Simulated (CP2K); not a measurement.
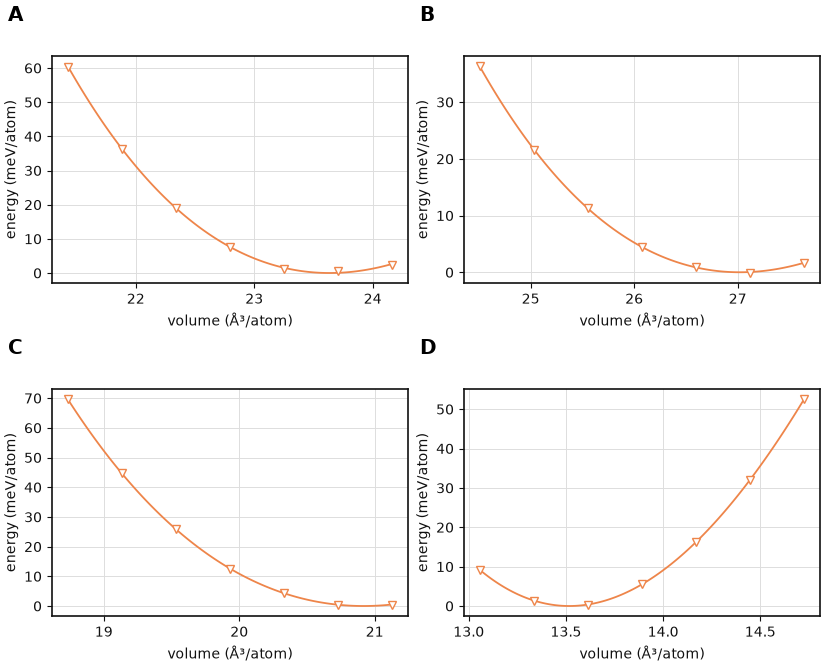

Each panel shows the energy against volume for one of these solids: MnBr₂, P-3m1 (No. 164); NiTe₂, P-3m1 (No. 164); V, Im-3m (No. 229); VSe₂, P-3m1 (No. 164).

Calculation (CP2K 2026.2): DFT in Gaussian orbitals with a plane-wave density, collinear spins; energies at scaled volumes of the given cell, shape and fractions fixed, counted from the fit's minimum, third-order Birch-Murnaghan fit. Level: PBE, collinear spin.

Question: Which panel belongs to which solid?

Answer: A is NiTe₂ (energy from 0.53 meV/atom to 60.42 meV/atom, V0 23.64 Å³/atom, B0 75.5 GPa); B is MnBr₂ (energy from −0.12 meV/atom to 36.27 meV/atom, V0 27.02 Å³/atom, B0 39.7 GPa); C is VSe₂ (energy from 0.47 meV/atom to 69.55 meV/atom, V0 20.92 Å³/atom, B0 78.9 GPa); D is V (energy from 0.37 meV/atom to 52.46 meV/atom, V0 13.52 Å³/atom, B0 178 GPa).

For MnBr₂, limits of the calculation: shape and atomic fractions are frozen while scaling, which makes layered, chain and framework solids too stiff.

For NiTe₂, limits of the calculation: shape and atomic fractions are frozen while scaling, which makes layered, chain and framework solids too stiff.

For VSe₂, limits of the calculation: shape and atomic fractions are frozen while scaling, which makes layered, chain and framework solids too stiff.

Timing: 4 timed runs behind this (PBE equation of state) needed 7.4 to 30 min of wall time each, on one thread of Arm Neoverse V1 or Arm Neoverse V2. The hosts were shared, so the times are rough.
